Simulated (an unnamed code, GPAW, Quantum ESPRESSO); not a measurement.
# Angle-resolved view of monolayer PbSnS2, part 6 of 9

Wanted: the bands by layer, the work function or ionisation potential, and valence spectra of monolayer PbSnS2.

unnamed code, Quantum ESPRESSO 7.5 and GPAW 26.7.0; DFT, PBEsol, plane-wave PAW, default files, scalar-relativistic (the session's first sound run).

So far, gap on the k-mesh (eV): step 3 (relaxing the atoms, PBEsol) 1.72; step 4 (layer-resolved bands, DOS and potential, PBEsol) 1.72; step 5 (with spin–orbit coupling, PBEsol spin-orbit) 1.48; step 6 (the same cell in Quantum ESPRESSO) 1.71.

### Step 9. Quantum ESPRESSO: bands

Level of this step: DFT, PBEsol, plane waves, ultrasoft GBRV pseudopotentials, scalar-relativistic (Quantum ESPRESSO).

The main run's cell is run in Quantum ESPRESSO, with other potentials, to see which digits hang on the program.

The input, bands.in:

```
&control
  calculation = 'bands'
  prefix = 'pes'
  outdir = './tmp'
  pseudo_dir = './pp'
  verbosity = 'high'
  tefield = .true.
  dipfield = .true.
/
&system
  ibrav = 0
  nat = 4
  ntyp = 3
  ecutwfc = 40.0
  ecutrho = 200.0
  occupations = 'smearing'
  nbnd = 28
  smearing = 'fd'
  degauss = 0.00147
  edir = 3
  emaxpos = 0.98
  eopreg = 0.04
  eamp = 0.0
/
&electrons
  conv_thr = 2.4e-08
  mixing_beta = 0.3
  electron_maxstep = 120
  mixing_mode = 'local-TF'
  diago_full_acc = .true.
/
ATOMIC_SPECIES
Pb 207.2000 pb_pbesol_v1.uspp.F.UPF
S 32.0600 s_pbesol_v1.4.uspp.F.UPF
Sn 118.7100 sn_pbesol_v1.4.uspp.F.UPF
CELL_PARAMETERS angstrom
 4.176721632 0.000000000 0.000000000
 -0.004338268 4.227815371 0.000000000
 0.000000000 0.000000000 17.881688488
ATOMIC_POSITIONS crystal
Pb 0.095055685 0.823091517 0.576863465
S 0.593758263 0.356740213 0.565240951
S 0.093259776 0.871371499 0.430124239
Sn 0.595700230 0.299070242 0.422161094
K_POINTS crystal
48
 0.50000000 0.00000000 0.00000000 1
 0.45833333 0.00000000 0.00000000 1
 0.41666667 0.00000000 0.00000000 1
 0.37500000 0.00000000 0.00000000 1
 0.33333333 0.00000000 0.00000000 1
 0.29166667 0.00000000 0.00000000 1
 ! [... 40 more points ...]
 0.50000000 0.08333333 0.00000000 1
 0.50000000 0.04166667 0.00000000 1
```

Run with:

```sh
OMP_NUM_THREADS=1 mpirun -n 4 pw.x -nk 4 -in bands.in > bands.out
```

Numbers of over 12 decimals in the logs are rounded to 6 here.

Output:

```text
[banner, memory and clock lines left out]
Program PWSCF v.7.5 starts

          URL

     Presently no symmetry can be used with electric field

     Atomic positions and unit cell read from directory:
     ./tmp/pes.save/

     G-vector sticks info

     bravais-lattice index     =            0
     lattice parameter (alat)  =       7.8929  a.u.
     unit-cell volume          =    2130.8686 (a.u.)^3
     number of atoms/cell      =            4
     number of atomic types    =            3
     number of electrons       =        40.00
     number of Kohn-Sham states=           28
     kinetic-energy cutoff     =      40.0000  Ry
     charge density cutoff     =     200.0000  Ry
     Exchange-correlation= SLA  PW   PSX  PSC
                           (   1   4  10   8   0   0   0)

     celldm(1)=   7.892860  celldm(2)=   0.000000  celldm(3)=   0.000000
     celldm(4)=   0.000000  celldm(5)=   0.000000  celldm(6)=   0.000000

     crystal axes: (cart. coord. in units of alat)
               a(1) = (   1.000000   0.000000   0.000000 )
               a(2) = (  -0.001039   1.012233   0.000000 )
               a(3) = (   0.000000   0.000000   4.281274 )

     reciprocal axes: (cart. coord. in units 2 pi/alat)
               b(1) = (  1.000000  0.001026 -0.000000 )
               b(2) = (  0.000000  0.987915  0.000000 )
               b(3) = (  0.000000 -0.000000  0.233575 )

     PseudoPot. # 1 for Pb read from file:
     ./pp/pb_pbesol_v1.uspp.F.UPF
     Pseudo is Ultrasoft + core correction, Zval = 14.0
     Generated by new atomic code, or converted to UPF format
     Using radial grid of  899 points,  6 beta functions with:
                l(1) =   0
                l(2) =   0
                l(3) =   1
[...]
Q(r) pseudized with  6 coefficients,  rinner =    1.000   1.000   1.000
                                                       1.000   1.000

     PseudoPot. # 2 for S  read from file:
     ./pp/s_pbesol_v1.4.uspp.F.UPF
     Pseudo is Ultrasoft + core correction, Zval =  6.0
     Generated by new atomic code, or converted to UPF format
     Using radial grid of  907 points,  6 beta functions with:
[...]
Q(r) pseudized with  8 coefficients,  rinner =    1.300   1.300   1.300
                                                       1.300   1.300

     PseudoPot. # 3 for Sn read from file:
     ./pp/sn_pbesol_v1.4.uspp.F.UPF
     Pseudo is Ultrasoft + core correction, Zval = 14.0
     Generated by new atomic code, or converted to UPF format
     Using radial grid of  891 points,  6 beta functions with:
[...]
l(5) =   2
                l(6) =   2
     Q(r) pseudized with  8 coefficients,  rinner =    1.350   1.350   1.350
                                                       1.350   1.350

[...]
k(    1) = (   0.5000000   0.0005131   0.0000000), wk =   0.0416667
        k(    2) = (   0.4583333   0.0004703   0.0000000), wk =   0.0416667
        k(    3) = (   0.4166667   0.0004276   0.0000000), wk =   0.0416667
[...]
cryst. coord.
[...]
k(   47) = (   0.5000000   0.0833333   0.0000000), wk =   0.0416667
        k(   48) = (   0.5000000   0.0416667   0.0000000), wk =   0.0416667

     Dense  grid:   101745 G-vectors     FFT dimensions: (  36,  36, 160)

     Smooth grid:    72747 G-vectors     FFT dimensions: (  32,  36, 144)

     Check: negative core charge=   -0.000004

     The potential is recalculated from file :
     ./tmp/pes.save/charge-density

     negative rho (up, down):  1.933E-02 0.000E+00

     Adding external electric field

     Computed dipole along edir(3) :
        Elec. dipole         -0.0090 Ry au,         -0.0229 Debye
        Ion. dipole          -0.0083 Ry au,         -0.0210 Debye
        Dipole                0.1234 Ry au,          0.3138 Debye
        Dipole field          0.0007 Ry au,

        Potential amp.       -0.0472 Ry
        Total length         32.4398 bohr

     Starting wfcs are   26 randomized atomic wfcs +    2 random wfcs

     Band Structure Calculation
     Davidson diagonalization with overlap

     Computing kpt #:     1  of    12 on this pool
     c_bands:  1 eigenvalues not converged

     Computing kpt #:     2  of    12 on this pool
     c_bands:  7 eigenvalues not converged

     Computing kpt #:     3  of    12 on this pool
     c_bands:  1 eigenvalues not converged

     Computing kpt #:     4  of    12 on this pool
     c_bands:  3 eigenvalues not converged

     Computing kpt #:     5  of    12 on this pool
     c_bands:  7 eigenvalues not converged

     Computing kpt #:     6  of    12 on this pool
     c_bands:  7 eigenvalues not converged

     Computing kpt #:     7  of    12 on this pool

 %%%%%%%%%%%%%%%%%%%%%%%%%%%%%%%%%%%%%%%%%%%%%%%%%%%%%%%%%%%%%%%%%%%%%%%%%%%%%%
     Error in routine c_bands (1):
     too many bands are not converged
 %%%%%%%%%%%%%%%%%%%%%%%%%%%%%%%%%%%%%%%%%%%%%%%%%%%%%%%%%%%%%%%%%%%%%%%%%%%%%%

     stopping ...
MPI_ABORT was invoked on rank 0 in communicator MPI_COMM_WORLD
  Errorcode: 1

NOTE: invoking MPI_ABORT causes Open MPI to kill all MPI processes.
You may or may not see output from other processes, depending on
exactly when Open MPI kills them.

"abort". This may have caused other processes in the application to be
terminated by signals sent by prterun (as reported here).
```

The run ended with an error.

### Step 10. The same cell in GPAW

This step: DFT, PBEsol, PAW datasets of GPAW, plane waves, scalar-relativistic (GPAW 26.7.0).

GPAW, with its own PAW datasets and plane waves, is a further check on the main run's cell.

The input, run.py:

```python
import json
import numpy as np
from ase import Atoms
from ase.parallel import paropen
from gpaw import GPAW, PW, FermiDirac, Mixer, MixerDif, setup_paths

setup_paths.insert(0, '.')
atoms = Atoms(['Pb', 'S', 'S', 'Sn'],
              cell=[[4.176722, 0.0, 0.0], [-0.004338, 4.227815, 0.0], [0.0, 0.0, 17.881688]],
              scaled_positions=[[0.095056, 0.823092, 0.576863], [0.593758, 0.35674, 0.565241], [0.09326, 0.871371, 0.430124], [0.5957, 0.29907, 0.422161]],
              pbc=(True, True, False))
params = dict(mode=PW(420),
              xc='PBEsol',
              kpts={'size': (6, 6, 1), 'gamma': True},
              occupations=FermiDirac(0.02),
              nbands=-8,
              maxiter=200,
              txt='gs.txt',
              mixer=Mixer(0.05, 8, 80),
              poissonsolver={'dipolelayer': 'xy'})
atoms.calc = calc = GPAW(**params)
atoms.get_potential_energy()
ef = calc.get_fermi_level()
nk, ns = len(calc.get_ibz_k_points()), calc.get_number_of_spins()
out = dict(free=atoms.get_potential_energy(force_consistent=True), ef=ef, nel=calc.get_number_of_electrons(), cell=atoms.cell[:], frac=atoms.get_scaled_positions(wrap=False),
           eig=[[calc.get_eigenvalues(k, s) for k in range(nk)] for s in range(ns)], forces=atoms.get_forces(apply_constraint=False))
out['v'] = calc.get_electrostatic_potential().mean(axis=(0, 1))
out['site_potential'] = calc.get_atomic_electrostatic_potentials()
dos = calc.dos(shift_fermi_level=False)
e = ef + np.arange(-30, 12, 0.05)
out['e'], out['dos'] = e - ef, dos.raw_dos(e, width=0.12)
kpts = [[0.5, 0.0, 0.0], [0.458333, 0.0, 0.0], [0.416667, 0.0, 0.0], [0.375, 0.0, 0.0], ..., [0.5, 0.041667, 0.0]]  # list cut here
bands = calc.fixed_density(kpts=kpts, symmetry='off', txt='bands.txt', convergence={'bands': -2})
out['band_e'] = [[bands.get_eigenvalues(k, s) for k in range(len(kpts))] for s in range(ns)]
bands.write('bands.gpw', mode='all')
with paropen('out.json', 'w') as f:
    json.dump(out, f, default=lambda a: a.tolist())
```

Run with:

```sh
gpaw-setup -f PBEsol Pb > setup.log
gpaw-setup -f PBEsol S > setup.log
gpaw-setup -f PBEsol Sn > setup.log
OMP_NUM_THREADS=1 mpirun -n 4 gpaw python run.py > run.log
```

Output:

```text
__  _  _
 | _ |_)|_||  |
 |__||  | ||/\| - 26.7.0

units:  Angstrom and eV
cores:  4
OpenMP: True

Versions:

Paths:

Git-hashes:

OMP_NUM_THREADS: 1

Environment variables:
  GPAW_CPUPY:          False
  GPAW_DEBUG:          False
  GPAW_MPI_BACKEND:    cgpaw
  GPAW_MPI_OPTIONS:    None
  GPAW_NO_C_EXTENSION: False
  GPAW_NO_GPU_MPI:     False
  GPAW_TRACE:          False
  GPAW_USE_GPUS:       False

Input parameters:
  mode=PW(ecut=420.0),
  kpts=MonkhorstPack(size=(6, 6, 1), gamma=True),
  maxiter=200,
  mixer=Pulay(name='pulay', nmaxold=8, beta=0.05, weight=80, sigma=0.015, g_ss=None),
  nbands=-8,
  occupations=Occupations(name='fermi-dirac', width=0.02, fixmagmom=False),
  poissonsolver=PoissonSolver(dipolelayer='xy'),
  xc=XC(name='PBEsol')

Diagonalizing LCAO Hamiltonian
Converting LCAO to pw mode

         Pb
            S

         S
            Sn

Atoms  # Å, Bohr magnetons
|   | symbol |        x |        y |         z |    initial magnetic moments |
|---|--------|----------|----------|-----------|-----------------------------|
| 0 |     Pb | 0.393452 | 3.479881 | 10.315284 | ( 0.0000,  0.0000,  0.0000) |
| 1 |      S | 2.478415 | 1.508231 | 10.107463 | ( 0.0000,  0.0000,  0.0000) |
| 2 |      S | 0.385741 | 3.683995 |  7.691343 | ( 0.0000,  0.0000,  0.0000) |
| 3 |     Sn | 2.486776 | 1.264413 |  7.548951 | ( 0.0000,  0.0000,  0.0000) |

Unit cell  # Å
| periodic |         x |        y |         z |   lengths |    angles |
|----------|-----------|----------|-----------|-----------|-----------|
|      yes |  4.176722 | 0.000000 |  0.000000 |  4.176722 | 90.000000 |
|      yes | -0.004338 | 4.227815 |  0.000000 |  4.227817 | 90.000000 |
|       no |  0.000000 | 0.000000 | 17.881688 | 17.881688 | 90.058789 |

Number of symmetries: 1
Symmetry operations  # r_c * U_cc + t_c -> r_c
|   | kind |            matrix            |
|---|------|------------------------------|
| 0 |  E   |  1, 0, 0,  0, 1, 0,  0, 0, 1 |

BZ-sampling:
  Number of BZ points: 36
  Number of IBZ points: 20

  Monkhorst-Pack size: [6, 6, 1]
  Monkhorst-Pack shift: [0.083333, 0.083333, 0.0]

K-points  # in reciprocal-cell coordinates
|     |                                coordinates |     weight |
|-----|--------------------------------------------|------------|
|   0 | (  0.00000000,   0.00000000,   0.00000000) | 0.02777778 |
|   1 | (  0.00000000,   0.16666667,   0.00000000) | 0.05555556 |
|   2 | (  0.00000000,   0.33333333,   0.00000000) | 0.05555556 |
|   3 | (  0.00000000,   0.50000000,   0.00000000) | 0.02777778 |
|   4 | (  0.16666667,  -0.33333333,   0.00000000) | 0.05555556 |
|   5 | (  0.16666667,  -0.16666667,   0.00000000) | 0.05555556 |
|   6 | (  0.16666667,   0.00000000,   0.00000000) | 0.05555556 |
|   7 | (  0.16666667,   0.16666667,   0.00000000) | 0.05555556 |
|   8 | (  0.16666667,   0.33333333,   0.00000000) | 0.05555556 |
|   9 | (  0.16666667,   0.50000000,   0.00000000) | 0.05555556 |
| ... |                                            |            |
|  19 | (  0.50000000,   0.50000000,   0.00000000) | 0.02777778 |

Plane wave coefficients: 6202
Cutoff: 420.0 eV

Spin-components: 1 (collinear spins)
Bands:           28
Projectors:      22
Spin-degeneracy: 2
Datatype:        complex128

  Storage: CPU
  Wave functions: 54_736_640 bytes (13_684_160 per core)
  Projectors: 58_646_400 bytes (14_661_600 per core)

Parallelization:
  kpt:    4
  domain: 1
  band:   1

Density:
  Valence electrons: 40.0
  Components: 1
  Grid points: [20 20 90]
  Charge: 0.0  # |e|

Potential:
  Grid points: [20 20 90]

species:
  Pb:
    name:    Lead
    Z:       82.0
    valence: 14
    core:    68
    charge:  0.0  # [|e|]
    compensation charges:
      type: gauss
      rc: 0.38  # [Å]
      lmax: 2
    cutoffs:
      filter: 2.36  # [Å]
      core: 2.43  # [Å]
    projectors
    | kind |    occ | energy [eV] | rcut [Å] |
    |------|--------|-------------|----------|
    |   6s |  2.000 |     -12.024 |    1.259 |
    |   6p |  2.000 |      -3.525 |    1.275 |
    |   5d | 10.000 |     -21.194 |    1.217 |
    |    s |        |      15.187 |    1.259 |
    |    p |        |      23.686 |    1.275 |
    |    d |        |       6.017 |    1.217 |

    Using partial waves for Pb as LCAO basis

  S:
    name:    Sulfur
    Z:       16.0
    valence: 6
    core:    10
    charge:  0.0  # [|e|]
    compensation charges:
      type: gauss
      rc: 0.24  # [Å]
      lmax: 2
    cutoffs:
      filter: 1.77  # [Å]
      core: 1.66  # [Å]
    projectors
    | kind |    occ | energy [eV] | rcut [Å] |
    |------|--------|-------------|----------|
    |   3s |  2.000 |     -17.192 |    0.974 |
    |   3p |  4.000 |      -6.978 |    0.979 |
    |    s |        |      10.020 |    0.974 |
    |    p |        |      20.234 |    0.979 |
    |    d |        |       0.000 |    0.900 |

    Using partial waves for S as LCAO basis

  Sn:
    name:    Tin
    Z:       50.0
    valence: 14
    core:    36
    charge:  0.0  # [|e|]
    compensation charges:
      type: gauss
      rc: 0.38  # [Å]
      lmax: 2
    cutoffs:
      filter: 2.23  # [Å]
      core: 2.35  # [Å]
    projectors
    | kind |    occ | energy [eV] | rcut [Å] |
    |------|--------|-------------|----------|
    |   5s |  2.000 |     -10.584 |    1.201 |
    |   5p |  2.000 |      -3.711 |    1.270 |
    |   4d | 10.000 |     -25.798 |    1.185 |
    |    s |        |      16.628 |    1.201 |
    |    p |        |      23.501 |    1.270 |
    |    d |        |       1.413 |    1.185 |

    Using partial waves for Sn as LCAO basis

Reference energy: -756739.296266  # eV

eigensolver:
  PPCG
  Converge bands: occupied
  niter=2

density mixing:
  Pulay-Mixer
  Linear mixing parameters: 0.05
  Old densities: 8
  Fourier metric: weight=80, sigma=0.015

occupation numbers:
  Fermi-Dirac:
    width: 0.0200  # eV

<gpaw.new.pw.poisson.DipoleLayerPWPoissonSolver object at 0x1535a4464e00>
xc functional:
  name: PBEsol with 2 nearest neighbor stencil

convergence criteria:
- Maximum [total energy] change in last 3 cyles: 0.0005 eV / valence electron
- Maximum integral of absolute [dens]ity change: 0.0001 electrons / valence electron
- Maximum integral of absolute [eigenst]ate change: 4e-08 eV^2 / valence electron
maximum number of iterations: 200

SCF iterations
|iter     |      energy | eigst |  dens |
|---------|-------------|-------|-------|
|iter:   1|  -19.667590 | -0.02 |       |
|iter:   2|  -19.487492 | -1.57 | -1.18 |
|iter:   3|  -18.931681 | -1.61 | -1.23 |
|iter:   4|  -18.916035 | -2.99 | -1.56 |
|iter:   5|  -18.905435 | -3.09 | -1.61 |
|iter:   6|  -18.897129c| -2.83 | -1.71 |
|iter:   7|  -18.896233c| -3.57 | -2.26 |
|iter:   8|  -18.895252c| -3.42 | -2.45 |
|iter:   9|  -18.894983c| -4.50 | -2.85 |
|iter:  10|  -18.894957c| -4.74 | -2.97 |
|iter:  11|  -18.894927c| -5.42 | -3.41 |
|iter:  12|  -18.894926c| -6.66 | -3.60 |
|iter:  13|  -18.894932c| -6.73 | -3.69 |
|iter:  14|  -18.894933c| -7.61c| -4.21c|

Converged in 14 steps
Energy contributions relative to reference atoms: (reference = -756739.296266)

Energy contributions:
  Kinetic:          26.046015
  Coulomb:         -27.701074
  Zero:              0.122411
  External:          0.000000
  Xc:              -17.362284
  Entropy:          -0.000000
  Spinorbit:         0.000000
  ----------------------------
  Free energy:     -18.894933
  Extrapolated:    -18.894933

dipole moment: (-16.864955, 8.638579, 0.062725)  # |e|*Ang

Fermi level: -0.976
Eigenvalues  # (at kpt = [0.000, 0.000, 0.000])
| band index |      eig [eV] | occ [0-2] |
|------------|---------------|-----------|
|          0 |       -22.081 |     2.000 |
|        ... |               |           |
|         12 |        -8.324 |     2.000 |
|         13 |        -6.221 |     2.000 |
|         14 |        -4.801 |     2.000 |
|         15 |        -4.369 |     2.000 |
|         16 |        -4.295 |     2.000 |
|         17 |        -3.117 |     2.000 |
|         18 |        -2.998 |     2.000 |
|         19 |        -1.691 |     2.000 |
|         20 |         0.478 |     0.000 |
|         21 |         2.289 |     0.000 |
|         22 |         2.575 |     0.000 |
|         23 |         3.304 |     0.000 |
|         24 |         3.474 |     0.000 |
|         25 |         3.525 |     0.000 |
|         26 |         3.801 |     0.000 |
|         27 |         4.586 |     0.000 |

Gap: 1.701 eV
Transition (v -> c):
  (s=0, k=3, n=19, [0.00, 0.50, 0.00]) -> (s=0, k=16, n=20, [0.50, 0.00, 0.00])
Direct/indirect transitions are different
Direct gap: 1.732 eV
Transition at: (s=0, k=3, n=19, [0.00, 0.50, 0.00])
vacuum-level: 3.224  # V
Workfunctions: 3.879, 4.521 eV (top, bottom)

Forces  # eV/Ang
|        x |        y |        z |
|----------|----------|----------|
| -0.00039 | -0.00687 | -0.01428 |  # Pb   0
|  0.00040 | -0.00477 |  0.00879 |  # S    1
|  0.00254 | -0.00050 | -0.00649 |  # S    2
| -0.00267 |  0.01236 |  0.00850 |  # Sn   3

```

Numbers from this step:

* free energy: -18.89 eV
* Fermi energy: -0.9757 eV
* gap on the k-mesh: 1.701 eV
* ionisation potential, upper face: 4.201 eV
* upper vacuum level less the lowest empty level (Kohn–Sham affinity): 2.844 eV
* ionisation potential, lower face: 4.843 eV
* gap on the path: 1.357 eV

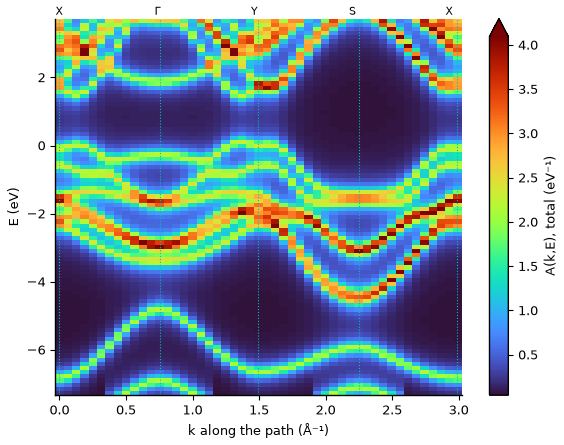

A(k,E), total over k along the path and E. Zero: valence-band maximum.

(Part 6 of 9 ends here.)

[Logs are printed without paths, hosts, clocks, repeated set-up lines and the standing remarks that a program may print on its own settings, such as how far it seeks lower states.]

[Hosts, paths, dates, database ids (printed as entryN), source tags and the programs' standing remarks are cut or masked in the printed files.]

[Maps of the electrostatic potential energy from the unnamed code leave out the sawtooth potential of an applied field or a dipole correction, so their vacuum need not be flat; work functions include it.]
